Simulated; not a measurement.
# Reflectivity of CdI₂

CdI₂ (space group P3̄m1, No. 164); a = 4.244 Å and c = 6.859 Å. The run used PBE, from independent transitions between the bands, on a mesh of 9 × 9 × 5 k-points, with Gaussian lines of 0.17 eV full width. The curve follows from the dielectric function for the field along the optic axis.

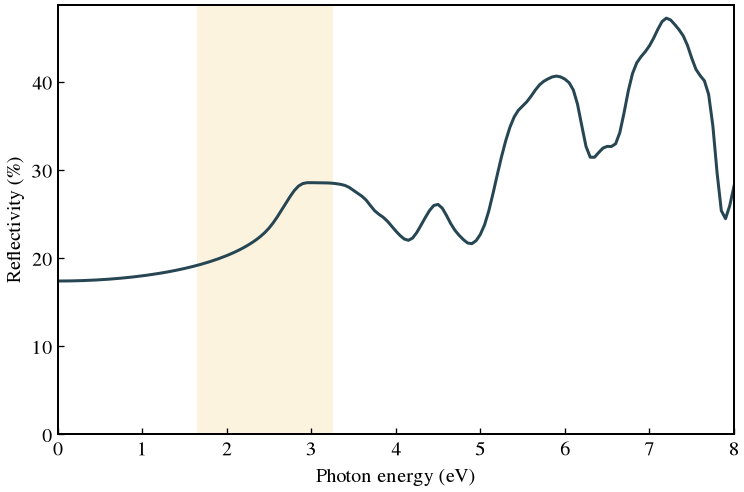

At normal incidence a surface in air reflects 20.3 % of light of 2.0 eV. In the range shown reflectivity peaks at 7.2 eV with 47 %. Visible light is shaded.

Small bumps, above all near the onset, can be left over from the k-mesh. Excitons are missing, so measured absorption is stronger near its onset. Local fields are left out too. The smallest gap of all, 2.40 eV on the mesh, is indirect; the weak absorption that sets in there needs phonons and is missing here. PBE as a rule gives too small gaps, so direct absorption probably starts at a higher energy in the real crystal. Spin–orbit coupling, sizeable for I, isn't included.

Unless a measurement is named, the values are calculated.

Measured cost: 45 s on 4 threads of Intel Xeon Platinum 8559C (Emerald Rapids), shared host (SCF and optical response, PBE, CdI2, 3 atoms, k-mesh 6×6×4, cutoff 420 eV, dense mesh 9×9×5).
